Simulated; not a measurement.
# H_i (8-fold void) in SiO2 (P3_221), charge 0

How does the lattice of SiO2 (P3_221) respond to H_i (8-fold void) at charge 0, and which states lie at the filling edge? The model is a cell of 72 host atoms with 1 H put in.

Main program and level: unnamed code; plane-wave PAW DFT, PBEsol and r2SCAN; relaxation and single points of a defect supercell.

## 1. Set-up

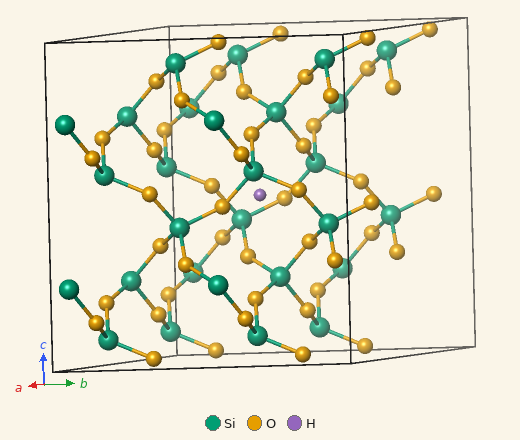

The starting structure, seen slightly off an axis (silicon teal, oxygen orange, hydrogen purple). Some periodic images of atoms are drawn too.

The cell holds 73 atoms: 24 Si, 48 O and 1 H. Cell: a = 9.896 Å, b = 9.896 Å, c = 10.882 Å, α = 90.0°, β = 90.0°, γ = 120.0°. It derives from SiO2 (space group P3_221). Nearest the centre at fractional (1.000, 0.174, 0.417): H73 at 0.00 Å, O53 at 2.28 Å, O4 at 2.28 Å, O59 at 2.28 Å, O7 at 2.28 Å, O15 at 2.39 Å, O45 at 2.39 Å, Si11 at 2.48 Å.

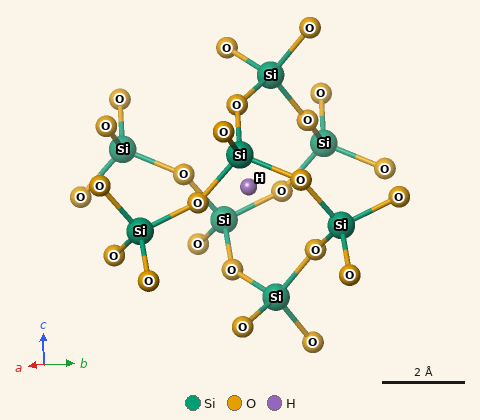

The atoms within 5 Å of the centre.

Screening for the image-charge correction: ε∞ = (2.49, 2.49, 2.52), ε0 = (4.62, 4.62, 4.85), from a response run on this crystal (DFPT, PBEsol) at that run's own cell.

The cell's shortest repeat is 9.9 Å.

The run is spin-polarised, with the moment locked to 1 μB.

## 2. Geometry, PBEsol

Random displacements of about 0.05 Å break the site symmetry at the start, so that the relaxation can reach a distorted minimum if there is one. Forces are taken at one point at (¼, ¼, ¼). The electron count is odd, so at least one spin is unpaired; this run locks the moment at 1 μB.

Contents of q0_M1.relax/input.yaml:

```yaml
crystal:
  lattice:
    - [9.89597334, 0.0, 0.0]
    - [-4.94798667, 8.57016431, 0.0]
    - [0.0, 0.0, 10.88247842]
  atoms:
    - { symbol: Si, position: [0.0, 0.23518716, 0.16666667] }
    - { symbol: Si, position: [0.26481284, 0.26481284, 0.0] }
    - { symbol: Si, position: [0.23518716, 0.0, 0.33333333] }
    - { symbol: O, position: [0.0728039, 0.36653248, 0.27390324] }
    - { symbol: O, position: [0.29372858, 0.4271961, 0.44056991] }
    - { symbol: O, position: [0.13346752, 0.20627142, 0.10723658] }
    - { symbol: O, position: [0.20627142, 0.13346752, 0.39276342] }
    - { symbol: O, position: [0.4271961, 0.29372858, 0.05943009] }
    - { symbol: O, position: [0.36653248, 0.0728039, 0.22609676] }
    - { symbol: Si, position: [0.0, 0.23518716, 0.66666667] }
    - { symbol: Si, position: [0.26481284, 0.26481284, 0.5] }
    - { symbol: Si, position: [0.23518716, 0.0, 0.83333333] }
    - { symbol: O, position: [0.0728039, 0.36653248, 0.77390324] }
    - { symbol: O, position: [0.29372858, 0.4271961, 0.94056991] }
    - { symbol: O, position: [0.13346752, 0.20627142, 0.60723658] }
    - { symbol: O, position: [0.20627142, 0.13346752, 0.89276342] }
    - { symbol: O, position: [0.4271961, 0.29372858, 0.55943009] }
    - { symbol: O, position: [0.36653248, 0.0728039, 0.72609676] }
    - { symbol: Si, position: [0.0, 0.73518716, 0.16666667] }
    - { symbol: Si, position: [0.26481284, 0.76481284, 0.0] }
    - { symbol: Si, position: [0.23518716, 0.5, 0.33333333] }
    - { symbol: O, position: [0.0728039, 0.86653248, 0.27390324] }
    - { symbol: O, position: [0.29372858, 0.9271961, 0.44056991] }
    - { symbol: O, position: [0.13346752, 0.70627142, 0.10723658] }
    - { symbol: O, position: [0.20627142, 0.63346752, 0.39276342] }
    - { symbol: O, position: [0.4271961, 0.79372858, 0.05943009] }
    - { symbol: O, position: [0.36653248, 0.5728039, 0.22609676] }
    - { symbol: Si, position: [0.0, 0.73518716, 0.66666667] }
    - { symbol: Si, position: [0.26481284, 0.76481284, 0.5] }
    - { symbol: Si, position: [0.23518716, 0.5, 0.83333333] }
    - { symbol: O, position: [0.0728039, 0.86653248, 0.77390324] }
    - { symbol: O, position: [0.29372858, 0.9271961, 0.94056991] }
    - { symbol: O, position: [0.13346752, 0.70627142, 0.60723658] }
    - { symbol: O, position: [0.20627142, 0.63346752, 0.89276342] }
    - { symbol: O, position: [0.4271961, 0.79372858, 0.55943009] }
    - { symbol: O, position: [0.36653248, 0.5728039, 0.72609676] }
    - { symbol: Si, position: [0.5, 0.23518716, 0.16666667] }
    - { symbol: Si, position: [0.76481284, 0.26481284, 0.0] }
    - { symbol: Si, position: [0.73518716, 0.0, 0.33333333] }
    - { symbol: O, position: [0.5728039, 0.36653248, 0.27390324] }
    - { symbol: O, position: [0.79372858, 0.4271961, 0.44056991] }
    - { symbol: O, position: [0.63346752, 0.20627142, 0.10723658] }
    - { symbol: O, position: [0.70627142, 0.13346752, 0.39276342] }
    - { symbol: O, position: [0.9271961, 0.29372858, 0.05943009] }
    - { symbol: O, position: [0.86653248, 0.0728039, 0.22609676] }
    - { symbol: Si, position: [0.5, 0.23518716, 0.66666667] }
    - { symbol: Si, position: [0.76481284, 0.26481284, 0.5] }
    - { symbol: Si, position: [0.73518716, 0.0, 0.83333333] }
    - { symbol: O, position: [0.5728039, 0.36653248, 0.77390324] }
    - { symbol: O, position: [0.79372858, 0.4271961, 0.94056991] }
    - { symbol: O, position: [0.63346752, 0.20627142, 0.60723658] }
    - { symbol: O, position: [0.70627142, 0.13346752, 0.89276342] }
    - { symbol: O, position: [0.9271961, 0.29372858, 0.55943009] }
    - { symbol: O, position: [0.86653248, 0.0728039, 0.72609676] }
    - { symbol: Si, position: [0.5, 0.73518716, 0.16666667] }
    - { symbol: Si, position: [0.76481284, 0.76481284, 0.0] }
    - { symbol: Si, position: [0.73518716, 0.5, 0.33333333] }
    - { symbol: O, position: [0.5728039, 0.86653248, 0.27390324] }
    - { symbol: O, position: [0.79372858, 0.9271961, 0.44056991] }
    - { symbol: O, position: [0.63346752, 0.70627142, 0.10723658] }
    - { symbol: O, position: [0.70627142, 0.63346752, 0.39276342] }
    - { symbol: O, position: [0.9271961, 0.79372858, 0.05943009] }
    - { symbol: O, position: [0.86653248, 0.5728039, 0.22609676] }
    - { symbol: Si, position: [0.5, 0.73518716, 0.66666667] }
    - { symbol: Si, position: [0.76481284, 0.76481284, 0.5] }
    - { symbol: Si, position: [0.73518716, 0.5, 0.83333333] }
    - { symbol: O, position: [0.5728039, 0.86653248, 0.77390324] }
    - { symbol: O, position: [0.79372858, 0.9271961, 0.94056991] }
    - { symbol: O, position: [0.63346752, 0.70627142, 0.60723658] }
    - { symbol: O, position: [0.70627142, 0.63346752, 0.89276342] }
    - { symbol: O, position: [0.9271961, 0.79372858, 0.55943009] }
    - { symbol: O, position: [0.86653248, 0.5728039, 0.72609676] }
    - { symbol: H, position: [1.0, 0.173757, 0.416667] }
  host:
    repeats: [2, 2, 2]
    atoms:
      - { symbol: Si, position: [0.0, 0.47037431, 0.33333333] }
      - { symbol: Si, position: [0.52962569, 0.52962569, 0.0] }
      # ... 7 more atoms of the perfect host
basis:
  ecutwfc: 420
  xc_grid: 2
hamiltonian:
  xc: pbesol
kpoints:
  mp_grid: { grid: [1, 1, 1], shift: [0.25, 0.25, 0.25] }
magnetization:
  spin_polarized: true
  initial_magnetization: 1
  spin_locking: { lock_magnetization: hard }
scf:
  occupations: { method: fixed }
  max_iter: 80
output:
  forces: true
  charged_corrections:
    epsilon: [2.49, 2.49, 2.52]
    static_epsilon: [4.62, 4.62, 4.85]
    defect_position: [1.0, 0.173757, 0.416667]
relax:
  f_tol: 0.02
  max_steps: 80
  random_displacement: { amplitude: 0.05, seed: 1087 }
checkpoint:
  write: "../q0_M1.relax.run"
  compress: false
  write_wavefunctions: true
  write_every: 100000
```

Command:

```sh
> dft run input.yaml --threads 8 --pin off --max-ram 22609MiB --backend cpu --events-out ev --progress --plain --runs-dir out
```

Numbers of over 12 decimals in the logs are rounded to 6 here.

Output:

```text
[... repeated set-up lines and file paths are left out, and long positions are rounded to six places ...]
Engine: dft, aarch64-unknown-linux-gnu
Pseudopotentials: kind: paw
Pseudopotential: Si, paw, valence charge 4, recommended cutoff 420 eV (normal), Si.paw
Pseudopotential: O, paw, valence charge 6, recommended cutoff 420 eV (normal), O.paw
Pseudopotential: H, paw, valence charge 1, recommended cutoff 420 eV (normal), H.paw
Functional definition: PBEsol
  exchange = pbesol_x
  correlation = pbesol_c
Crystal: 73 atoms, lattice volume = 922.944 Å³
Basis set: ecut = 420 eV, 18049 PW (Γ), exchange–correlation on 144×144×150 points (8 copies of the dense FFT grid, shifted against one another)
Bands: 266, of which v1, the nominal top of the filled ones, is band 193 counted from 1 (192 counted from 0)
Symmetry: 1 space group operations
k-points: 1
Non-local potential: Si, projectors of the file, l = 0: 2, l = 1: 2, l = 2: 2
Non-local potential: O, projectors of the file, l = 0: 2, l = 1: 2, l = 2: 1
Non-local potential: H, projectors of the file, l = 0: 2, l = 1: 1
PAW form: soft (Blöchl's): semilocal exchange-correlation on the pseudo side does not see the compensation charge
PAW frozen core: Si, regenerated for the run's functional, and the local potential with it (the file was generated under x = pbe(κ = 0.804, μ = 0.219515), c = pbe(β = 0.066725))
PAW frozen core: O, regenerated for the run's functional, and the local potential with it (the file was generated under x = pbe(κ = 0.804, μ = 0.219515), c = pbe(β = 0.066725))
PAW one-centre angular grid: Si, 110 points (default); XC on 64 Gauss nodes
PAW one-centre angular grid: O, 110 points (default); XC on 64 Gauss nodes
PAW one-centre angular grid: H, 110 points (default); XC on 64 Gauss nodes
Starting moments: Σ|m| = 1 μB on 73 of 73 sites
Initial wavefunctions: pseudopotential atomic-orbital guess
Functional: x = pbesol(κ = 0.804, μ = 0.123457), c = pbesol(β = 0.046)
SCF iter   1: F=—  HF=-41964.412094 eV  |F-HF|=—  |Δ(HF+E_count)|=         —  Δρ=6.10e-2 (↑6.02e-2 ↓6.10e-2)  dr2=1.23e2  dr2_m=4.04e-1  M=1.000 μB ∫|m|=1.044 μB  β_m=0.30  ethr=3.10e-3  ⟨swp⟩=4.0  Hψ=1880  notcnv=0  defer=138
preconditioner: auto → Resta (q_TF=auto, 2.358 Å⁻¹)  ε∞=2.8  [insulator: Δε(μ)=3.782 eV  Ē_g=17.881 eV  n_scr=212 (ndim 8)  ℏωp=24.0 eV  f_vac=0.006  ε∞_Penn≈2.8]
spin=Collinear: Resta preconditioning applied to the charge; magnetization (m = ρ↑ − ρ↓) channel mixes plain (no charge-response kernel on spin).
SCF iter   2: F=—  HF=-41934.767100 eV  |F-HF|=—  |Δ(HF+E_count)|=    2.96e1  Δρ=2.88e-2 (↑2.87e-2 ↓2.88e-2)  dr2=2.69e1  dr2_m=2.18e-1  M=1.000 μB ∫|m|=1.037 μB  β_m=0.41  ethr=3.10e-3  ⟨swp⟩=2.5  Hψ=948  notcnv=0  defer=142
SCF iter   3: F=—  HF=-41928.733733 eV  |F-HF|=—  |Δ(HF+E_count)|=    6.03e0  Δρ=1.29e-2 (↑1.29e-2 ↓1.27e-2)  dr2=2.77e0  dr2_m=4.90e-2  M=1.000 μB ∫|m|=1.071 μB  β_m=0.68  ethr=3.10e-3  ⟨swp⟩=2.5  Hψ=820  notcnv=0  defer=139
SCF iter   4: F=—  HF=-41928.727468 eV  |F-HF|=—  |Δ(HF+E_count)|=   6.27e-3  Δρ=1.13e-3 (↑1.13e-3 ↓1.11e-3)  dr2=5.09e-2  dr2_m=2.18e-4  M=1.000 μB ∫|m|=1.045 μB  β_m=0.79  ethr=7.19e-4  ⟨swp⟩=4.0  Hψ=866  notcnv=0  defer=142
SCF iter   5: F=—  HF=-41928.767674 eV  |F-HF|=—  |Δ(HF+E_count)|=   4.02e-2  Δρ=6.53e-4 (↑6.35e-4 ↓6.53e-4)  dr2=1.22e-2  dr2_m=1.76e-5  M=1.000 μB ∫|m|=1.039 μB  β_m=0.79  ethr=1.32e-5  ⟨swp⟩=3.0  Hψ=833  notcnv=0  defer=143
SCF iter   6: F=—  HF=-41928.774239 eV  |F-HF|=—  |Δ(HF+E_count)|=   6.57e-3  Δρ=3.36e-4 (↑3.34e-4 ↓3.36e-4)  dr2=3.09e-3  dr2_m=3.07e-6  M=1.000 μB ∫|m|=1.038 μB  β_m=0.74  ethr=3.16e-6  ⟨swp⟩=2.5  Hψ=788  notcnv=0  defer=143
SCF iter   7: F=—  HF=-41928.774356 eV  |F-HF|=—  |Δ(HF+E_count)|=   1.16e-4  Δρ=1.37e-4 (↑1.37e-4 ↓1.37e-4)  dr2=5.36e-4  dr2_m=6.67e-7  M=1.000 μB ∫|m|=1.038 μB  β_m=0.82  ethr=8.02e-7  ⟨swp⟩=2.0  Hψ=788  notcnv=0  defer=143
SCF iter   8: F=—  HF=-41928.774760 eV  |F-HF|=—  |Δ(HF+E_count)|=   4.04e-4  Δρ=4.51e-5 (↑4.51e-5 ↓4.51e-5)  dr2=5.84e-5  dr2_m=7.80e-8  M=1.000 μB ∫|m|=1.037 μB  β_m=0.69  ethr=1.39e-7  ⟨swp⟩=2.0  Hψ=787  notcnv=0  defer=143
SCF iter   9: F=-41928.774797 eV  HF=-41928.774793 eV  |F-HF|=3.75e-6  |Δ(HF+E_count)|=   3.31e-5  Δρ=5.55e-6 (↑5.55e-6 ↓5.38e-6)  dr2=1.21e-6  dr2_m=1.40e-8  M=1.000 μB ∫|m|=1.037 μB  ethr=2.60e-9  ⟨swp⟩=4.0  Hψ=1581  notcnv=0
SCF 1 converged in 9 iterations: F = -41928.774797 eV  dr2 = 1.21e-6
  greatest PAW one-centre occupation: 0.866 electrons in one spin orbital (limit 2), on the O atom at site 70 (counted from 0), in its partial waves of l = 0
relax step   1: F+E_penalty+E_count = -41928.77479652 eV  Δ(F+E_penalty+E_count) = +0.000e0 eV  max|allowed force component| = 4.124e0 eV/Å  Δτ_max = 0.0000 Å  (9 SCF iters, dr2 threshold 1.00e-5 eV, accepted)
[... the SCF cycles and remarks between the steps are left out from here to the last step ...]
relax step   2: F+E_penalty+E_count = -41930.55677039 eV  Δ(F+E_penalty+E_count) = -1.782e0 eV  max|allowed force component| = 2.416e0 eV/Å  Δτ_max = 0.0576 Å  (6 SCF iters, dr2 threshold 1.00e-4 eV, accepted)
relax step   3: F+E_penalty+E_count = -41931.63008425 eV  Δ(F+E_penalty+E_count) = -1.073e0 eV  max|allowed force component| = 7.565e-1 eV/Å  Δτ_max = 0.2000 Å  (6 SCF iters, dr2 threshold 1.00e-4 eV, accepted)
relax step   4: F+E_penalty+E_count = -41931.75330085 eV  Δ(F+E_penalty+E_count) = -1.232e-1 eV  max|allowed force component| = 2.161e-1 eV/Å  Δτ_max = 0.1946 Å  (6 SCF iters, dr2 threshold 5.61e-5 eV, accepted)
relax step   5: F+E_penalty+E_count = -41931.77550868 eV  Δ(F+E_penalty+E_count) = -2.221e-2 eV  max|allowed force component| = 9.196e-2 eV/Å  Δτ_max = 0.0579 Å  (7 SCF iters, dr2 threshold 3.81e-6 eV, accepted)
relax step   6: F+E_penalty+E_count = -41931.78447088 eV  Δ(F+E_penalty+E_count) = -8.962e-3 eV  max|allowed force component| = 2.702e-2 eV/Å  Δτ_max = 0.0655 Å  (8 SCF iters, dr2 threshold 6.90e-7 eV, accepted)
SCF iter   1: F=—  HF=-41931.773447 eV  |F-HF|=—  |Δ(HF+E_count)|=         —  Δρ=6.79e-4 (↑6.79e-4 ↓5.68e-4)  dr2=2.87e-3  dr2_m=2.18e-3  M=1.000 μB ∫|m|=1.040 μB  β_m=0.30  ethr=1.22e-5  ⟨swp⟩=6.0  Hψ=1059  notcnv=0  defer=143
SCF iter   2: F=—  HF=-41931.779238 eV  |F-HF|=—  |Δ(HF+E_count)|=   5.79e-3  Δρ=5.02e-4 (↑5.02e-4 ↓4.03e-4)  dr2=1.51e-3  dr2_m=1.16e-3  M=1.000 μB ∫|m|=1.040 μB  β_m=0.65  ethr=7.46e-7  ⟨swp⟩=2.5  Hψ=769  notcnv=0  defer=143
SCF iter   3: F=—  HF=-41931.786092 eV  |F-HF|=—  |Δ(HF+E_count)|=   6.85e-3  Δρ=6.92e-5 (↑6.92e-5 ↓5.99e-5)  dr2=8.46e-5  dr2_m=3.97e-6  M=1.000 μB ∫|m|=1.039 μB  β_m=0.60  ethr=3.93e-7  ⟨swp⟩=4.0  Hψ=934  notcnv=0  defer=141
SCF iter   4: F=—  HF=-41931.784949 eV  |F-HF|=—  |Δ(HF+E_count)|=   1.14e-3  Δρ=2.32e-5 (↑2.20e-5 ↓2.32e-5)  dr2=9.22e-6  dr2_m=1.15e-6  M=1.000 μB ∫|m|=1.039 μB  β_m=0.74  ethr=2.20e-8  ⟨swp⟩=2.0  Hψ=792  notcnv=0  defer=136
SCF iter   5: F=—  HF=-41931.784953 eV  |F-HF|=—  |Δ(HF+E_count)|=   4.35e-6  Δρ=6.33e-6 (↑5.79e-6 ↓6.33e-6)  dr2=1.12e-6  dr2_m=1.07e-7  M=1.000 μB ∫|m|=1.039 μB  β_m=0.72  ethr=2.40e-9  ⟨swp⟩=2.5  Hψ=708  notcnv=0  defer=137
SCF iter   6: F=—  HF=-41931.784954 eV  |F-HF|=—  |Δ(HF+E_count)|=   4.36e-7  Δρ=3.28e-6 (↑2.80e-6 ↓3.28e-6)  dr2=2.48e-7  dr2_m=2.35e-8  M=1.000 μB ∫|m|=1.039 μB  β_m=0.86  ethr=2.90e-10  ⟨swp⟩=2.5  Hψ=646  notcnv=0  defer=137
SCF iter   7: F=—  HF=-41931.784954 eV  |F-HF|=—  |Δ(HF+E_count)|=   2.06e-7  Δρ=2.17e-6 (↑2.17e-6 ↓2.14e-6)  dr2=1.20e-7  dr2_m=2.53e-9  M=1.000 μB ∫|m|=1.039 μB  β_m=0.74  ethr=2.60e-11  ⟨swp⟩=4.5  Hψ=1581  notcnv=0
SCF iter   8: F=-41931.784954 eV  HF=-41931.784954 eV  |F-HF|=2.71e-9  |Δ(HF+E_count)|=   6.57e-9  Δρ=3.20e-7 (↑3.20e-7 ↓3.20e-7)  dr2=2.31e-9  dr2_m=2.91e-10  M=1.000 μB ∫|m|=1.039 μB  ethr=2.60e-11  ⟨swp⟩=4.0  Hψ=1297  notcnv=0
SCF 7 converged in 8 iterations: F = -41931.784954 eV  dr2 = 2.31e-9
relax step   7: F+E_penalty+E_count = -41931.78495374 eV  Δ(F+E_penalty+E_count) = -4.829e-4 eV  max|allowed force component| = 1.346e-2 eV/Å  Δτ_max = 0.0355 Å  (8 SCF iters, accepted)
NSCF: frozen V_eff on 1 k-points
the band table was solved once a step of the walk had ended and its energy, with any forces and stress, was formed, with the checks that follow a solve (2829 applications of the Hamiltonian). They found nothing against the state; [...]
SCF converged after 8 iterations
Stability checked in part: among states of this total moment the steps that led to this state did not find it unstable. No probe was made; neither looks for a lower state of another moment (fixed_total_moment; see scf.lower_state_search)
Magnetization: 1.0000 μB (193.0000 up, 192.0000 down)
Absolute magnetization: 1.0395 μB (∫|ρ↑−ρ↓|, with the PAW one-centre terms)
Spin contamination: 0.0015 ħ² per cell (⟨S²⟩ above its minimum at these occupations)
Per-site moments (μB) at R_I (Å): [(-7.514542423097702e-5, 0.668067), (-8.709200948379561e-6, 0.667792), (0.000643228, 0.667107), [... 70 left out ...]
Free energy (F): -41931.784954 eV
Harris-Foulkes:  -41931.784954 eV  (|F-HF|=2.71e-9)
Internal energy: -41931.784954 eV  (E = F + TS)
E sigma→0 (E₀):  -41931.784954 eV
Fermi energy:    3.961869 (↑ 3.961869, ↓ 2.251171) eV
--- Per-component energies (eV) ---
  E_band       = -1714.042363
  E_kinetic    = 9632.080686
  E_local      = -23635.065045  (includes V_loc(G=0)·N_el)
  E_nonlocal   = 2904.214685
  E_hartree    = 8439.300324
  E_xc         = -4844.419835
  E_vxc        = -5657.611658  (∫ρ·V_xc dr)
  E_paw        = -19341.311217  (= ΣΔE_a)
  E_vpaw       = -1836.386126  (= ΣTr[D̂ρ^β])
  E_aug_tail   = 0.123642  (compensation charges beyond the density's cutoff)
  E_ewald      = -15089.159470
  E_core_change = 2.451275  (= ΣΔE_core)
  E_smearing   = -0.000000  (= −TS)
  E_closure    = 0.000000  (closes the sum)
  Σ components = -41931.784954   (vs F -41931.784954, Δ=0.00e0)
--- Forces (eV/Å), atoms counted from 1 ---
  atom   1  Si     0.00092448    -0.00141212     0.00567238
  atom   2  Si    -0.00412420     0.00071940     0.00180524
  [... 1 atom left out ...]
  atom   4  O      0.00014835    -0.00012958    -0.00157840
  atom   5  O     -0.00019450     0.00449794    -0.00128720
  [... 1 atom left out ...]
  atom   7  O      0.00556318    -0.00545791    -0.00326035
  [... 3 atoms left out ...]
  atom  11  Si    -0.00354709    -0.00225416     0.00166879
  [... 3 atoms left out ...]
  atom  15  O      0.00146418    -0.00043953     0.00374082
  [... 23 atoms left out ...]
  atom  39  Si     0.00004963     0.00223159     0.00121087
  [... 5 atoms left out ...]
  atom  45  O      0.00140238     0.00115571    -0.00277510
  [... 7 atoms left out ...]
  atom  53  O     -0.00160554    -0.00035227    -0.00090590
  [... 5 atoms left out ...]
  atom  59  O     -0.00263140    -0.01345968    -0.00084224
  [... 13 atoms left out ...]
  atom  73  H     -0.00081331     0.00562846    -0.00021815
  max |Σ_I F_I| component: 2.28e-5 eV/Å
--- Band table (eV) ---
  k-point 0 ↑: bands = ["-16.8032", "-16.6502", "-16.6427", "-16.5959", [... 258 left out ...] "14.0487", "14.1150", "14.1437", "14.1821"]
  k-point 0 ↓: bands = ["-16.7977", "-16.6430", "-16.6402", "-16.5899", [... 258 left out ...] "14.0740", "14.1421", "14.1643", "14.1880"]
--- Relaxed structure (7 steps of the walk, 7 accepted, 0 SCFs on fresh bases) ---
  F+E_penalty+E_count = -41931.78495374 eV   max|allowed force component| = 1.346e-2 eV/Å
  atoms:
    - { symbol: Si, position: [-0.000302, 0.235180, 0.164595] }
    - { symbol: Si, position: [0.265691, 0.264298, 0.001581] }
    [... 1 atom left out ...]
    - { symbol: O, position: [0.072759, 0.371531, 0.268152] }
    - { symbol: O, position: [0.291370, 0.426047, 0.438092] }
    [... 1 atom left out ...]
    - { symbol: O, position: [0.212304, 0.133266, 0.394803] }
    [... 3 atoms left out ...]
    - { symbol: Si, position: [0.264521, 0.265938, 0.500438] }
    [... 3 atoms left out ...]
    - { symbol: O, position: [0.135621, 0.209067, 0.610070] }
    [... 23 atoms left out ...]
    - { symbol: Si, position: [0.735987, 0.001550, 0.334049] }
    [... 5 atoms left out ...]
    - { symbol: O, position: [0.864444, 0.073313, 0.224111] }
    [... 7 atoms left out ...]
    - { symbol: O, position: [0.927505, 0.299364, 0.566608] }
    [... 5 atoms left out ...]
    - { symbol: O, position: [0.788464, 0.921423, 0.439755] }
    [... 13 atoms left out ...]
    - { symbol: H, position: [0.999934, 0.172746, 0.417272] }
```

The job ended after 93 s (8 threads of Arm Neoverse V2, shared host; peak memory 2.8 GiB).

[end of part 1 of 2]

[Logs are printed without paths, hosts, clocks, repeated set-up lines and the standing remarks that a program may print on its own settings, such as how far it seeks lower states.]

[Hosts, paths, dates, database ids (printed as entryN), source tags and the programs' standing remarks are cut or masked in the printed files.]

[A defect's name tells the site on which it was built; relaxed atoms can leave that site.]

[For some hosts the program warned that the k-mesh of the response run may be too coarse for force constants and the static dielectric constant; such warnings are not shown here.]
